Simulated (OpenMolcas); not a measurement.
## Multiconfigurational calculation, with input and output: Cu³⁺

Cu³⁺, among 8 point charges of −1.6 e at 2.03 Å, cube (Oh), whose field is part of the energies. Computed at this level: state-averaged SS-CASPT2, IPEA shift 0.25, imaginary shift 0.1 hartree, closed shells 3s 3p correlated, active space 8 electrons in the shell 3d, basis ANO-RCC-VTZP, DKH2 scalar Hamiltonian, spin-orbit coupling by RASSI with atomic mean-field integrals (OpenMolcas).

Input:
```
&GATEWAY
Coord
1

Cu 0.0 0.0 0.0
Basis=ANO-RCC-VTZP
Group=XYZ
NoMove
AngMom=0.0 0.0 0.0
AMFI
XField
4 Angstrom 0
1.172021 1.172021 1.172021 -1.600000
1.172021 1.172021 -1.172021 -1.600000
1.172021 -1.172021 1.172021 -1.600000
1.172021 -1.172021 -1.172021 -1.600000
&SEWARD
&RASSCF
FileOrb=start.orb
Symmetry=1
Spin=3
nActEl=8 0 0
Inactive=3 6
Ras2=5 0
CIRoot=10 10 1
SDav=10
CIMx=300
Iter=120 100
PrWF=0.3
OrbListing=Nothing
MaxOrb=0
>>> COPY $Project.JobIph JOB001
&RASSCF
FileOrb=start.orb
Symmetry=1
Spin=1
nActEl=8 0 0
Inactive=3 6
Ras2=5 0
CIRoot=15 15 1
SDav=15
CIMx=300
Iter=120 100
PrWF=0.3
OrbListing=Nothing
MaxOrb=0
>>> COPY $Project.JobIph JOB002
&RASSI
NrOfJobIphs=2 10 15
1 2 3 4 5 6 7 8 9 10
1 2 3 4 5 6 7 8 9 10 11 12 13 14 15
IphNames
JOB001
JOB002
EJob
SpinOrbit
DIPRint=1.0
SOCoupling=1000.0
Subsets=2
Property=9
'ANGMOM' 1 'ANGMOM' 2 'ANGMOM' 3 'MLTPL  1' 1 'MLTPL  1' 2 'MLTPL  1' 3
'AMFI' 1 'AMFI' 2 'AMFI' 3
SOProperty=3
'ANGMOM' 1 'ANGMOM' 2 'ANGMOM' 3
>>> COPY JOB001 $Project.JobIph
&CASPT2
Multistate=10 1 2 3 4 5 6 7 8 9 10
NoMult
Frozen=2 3
IPEA=0.25
Imaginary=0.1
MaxIter=60
WThr=0.0 0.3 0.05
PrWF=0.5
NoMix
>>> COPY JOB002 $Project.JobIph
&CASPT2
Multistate=15 1 2 3 4 5 6 7 8 9 10 11 12 13 14 15
NoMult
Frozen=2 3
IPEA=0.25
Imaginary=0.1
MaxIter=60
WThr=0.0 0.3 0.05
PrWF=0.5
NoMix
```

The file start.orb holds starting orbitals from an earlier step. A driver script formed the levels outside the program, from RASSI's spin-orbit matrix and the CASPT2 energies (for multi-state variants, the effective Hamiltonian), averaged over the components of each term or state. The log and the time are those of the CASPT2 step.

Output (extracts):
```
--- CASPT2 ---
Orbital specifications:
      -----------------------

      Symmetry species                           1   2
                                                ag  au
      Frozen orbitals                            2   3
      Inactive orbitals                          1   3
      Active orbitals                            5   0
      Secondary orbitals                        22  23
      Deleted orbitals                           0   0
      Number of basis functions                 30  29
Type of calculation                        SS-CASPT2
      Fock operator                              state-specific
      IPEA shift                                 0.25
      Real shift                                 0.00
      Imaginary shift                            0.10
      The input orbitals will be transformed to quasi-canonical
Reference energy:       -1660.9998490144
      E2 (Non-variational):      -0.6079648508
      Shift correction:          -0.0000635098
      E2 (Variational):          -0.6080283606
      Total energy:           -1661.6078773749
      Residual norm:              0.0000000408
      Reference weight:           0.94948
      Contributions to the CASPT2 correlation energy
      Active & Virtual Only:         -0.2539107695
      One Inactive Excited:          -0.2689216760
      Two Inactive Excited:          -0.0851324053
Reference energy:       -1660.9998490144
      E2 (Non-variational):      -0.6068676303
      Shift correction:          -0.0000626682
      E2 (Variational):          -0.6069302985
      Total energy:           -1661.6067793129
      Residual norm:              0.0000000411
      Reference weight:           0.94975
      Contributions to the CASPT2 correlation energy
      Active & Virtual Only:         -0.2532857089
      One Inactive Excited:          -0.2684963309
      Two Inactive Excited:          -0.0850855905
::    CASPT2 Root  1     Total energy:  -1661.60787737
::    CASPT2 Root  2     Total energy:  -1661.60677931
::    CASPT2 Root  3     Total energy:  -1661.60679255
::    CASPT2 Root  4     Total energy:  -1661.60195447
::    CASPT2 Root  5     Total energy:  -1661.60238556
::    CASPT2 Root  6     Total energy:  -1661.60212922
::    CASPT2 Root  7     Total energy:  -1661.59278266
::    CASPT2 Root  8     Total energy:  -1661.51939011
::    CASPT2 Root  9     Total energy:  -1661.51924510
::    CASPT2 Root 10     Total energy:  -1661.51941786
--- CASPT2 ---
Orbital specifications:
      -----------------------

      Symmetry species                           1   2
                                                ag  au
      Frozen orbitals                            2   3
      Inactive orbitals                          1   3
      Active orbitals                            5   0
      Secondary orbitals                        22  23
      Deleted orbitals                           0   0
      Number of basis functions                 30  29
Type of calculation                        SS-CASPT2
      Fock operator                              state-specific
      IPEA shift                                 0.25
      Real shift                                 0.00
      Imaginary shift                            0.10
      The input orbitals will be transformed to quasi-canonical
Reference energy:       -1660.9127813631
      E2 (Non-variational):      -0.6255437099
      Shift correction:          -0.0000675384
      E2 (Variational):          -0.6256112483
      Total energy:           -1661.5383926114
      Residual norm:              0.0000000228
      Reference weight:           0.94683
      Contributions to the CASPT2 correlation energy
      Active & Virtual Only:         -0.2622504312
      One Inactive Excited:          -0.2695646082
      Two Inactive Excited:          -0.0937286705
Reference energy:       -1660.9127813631
      E2 (Non-variational):      -0.6255825650
      Shift correction:          -0.0000675656
      E2 (Variational):          -0.6256501306
      Total energy:           -1661.5384314937
      Residual norm:              0.0000000222
      Reference weight:           0.94682
      Contributions to the CASPT2 correlation energy
      Active & Virtual Only:         -0.2622728759
      One Inactive Excited:          -0.2695734606
      Two Inactive Excited:          -0.0937362285
::    CASPT2 Root  1     Total energy:  -1661.53839261
::    CASPT2 Root  2     Total energy:  -1661.53843149
::    CASPT2 Root  3     Total energy:  -1661.53842914
::    CASPT2 Root  4     Total energy:  -1661.53506335
::    CASPT2 Root  5     Total energy:  -1661.53507942
::    CASPT2 Root  6     Total energy:  -1661.48968361
::    CASPT2 Root  7     Total energy:  -1661.48966431
::    CASPT2 Root  8     Total energy:  -1661.48987452
::    CASPT2 Root  9     Total energy:  -1661.48648281
::    CASPT2 Root 10     Total energy:  -1661.48643853
::    CASPT2 Root 11     Total energy:  -1661.48209043
::    CASPT2 Root 12     Total energy:  -1661.48205702
::    CASPT2 Root 13     Total energy:  -1661.48204751
::    CASPT2 Root 14     Total energy:  -1661.48583077
::    CASPT2 Root 15     Total energy:  -1661.32748030
```

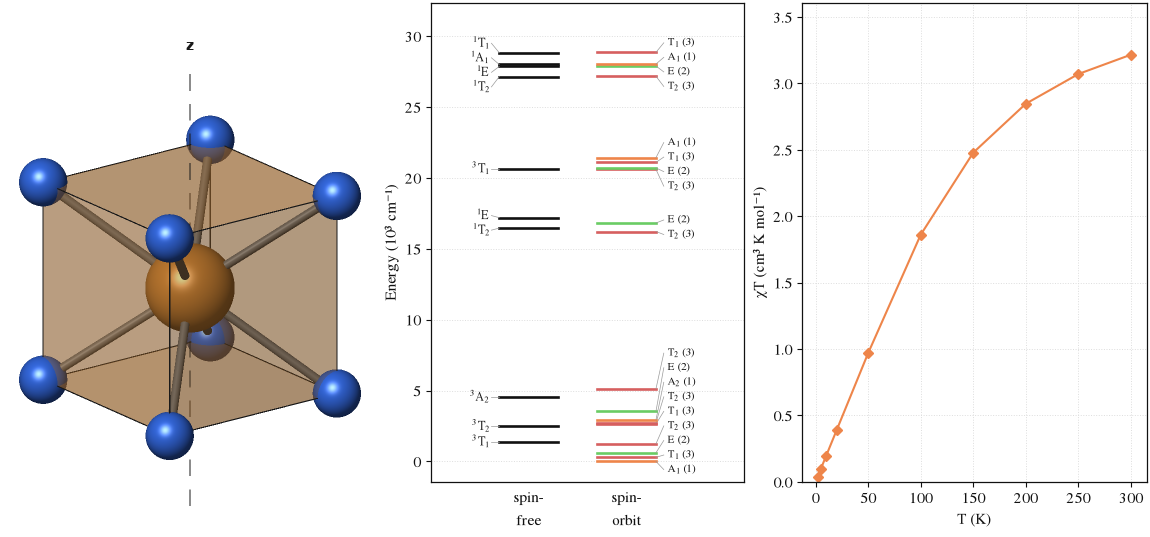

Cu³⁺ (3d⁸) among 8 point charges of −1.6 e at 2.03 Å, arranged as: cube (Oh), with its levels and susceptibility. Labels give the representation in O, Td, D4 or D3 as the site allows (double group for half-integer spin) where it could be assigned and, in brackets, the degeneracy; spin-free states, where drawn, share the zero of the spin-orbit levels. Powder susceptibility by Van Vleck's formula. The ground level is A₁, non-degenerate, 100 % from states of spin multiplicity 3. The next level lies at 285 cm⁻¹ (T₁). The lowest spin-free state is ³T₁, from the free-ion F term; of the same spin there follow at 1,100 cm⁻¹ (³T₂), 3,150 cm⁻¹ (³A₂) and 19,300 cm⁻¹ (³T₁) above it. χT is 0.0388 cm³ K mol⁻¹ at 2 K and 3.22 at 300 K, an effective moment of 5.07 μB.

Summary:

- outcome: converged; degenerate states are split by up to 241 cm⁻¹
- energy of the lowest spin-free term: −1661.60715 hartree
- energy of the lowest spin-orbit level: −1661.61341 hartree
- CASPT2 correlation energy: −0.6073 hartree
- largest spread among components of a term: 241.0 cm⁻¹
- lowest reference weight: 0.942
- hardware: 1 CPU thread, shared host
- wall time: 2.2 s

Notes:

The components of ³T1, which symmetry makes degenerate, are split by 241 cm⁻¹ in CASPT2, and those of 1 more by over 50 cm⁻¹. This is an artefact; the levels of such states rest on averages and are uncertain by about as much. Limits: point charges lack covalency, field too small at true ligand charges.
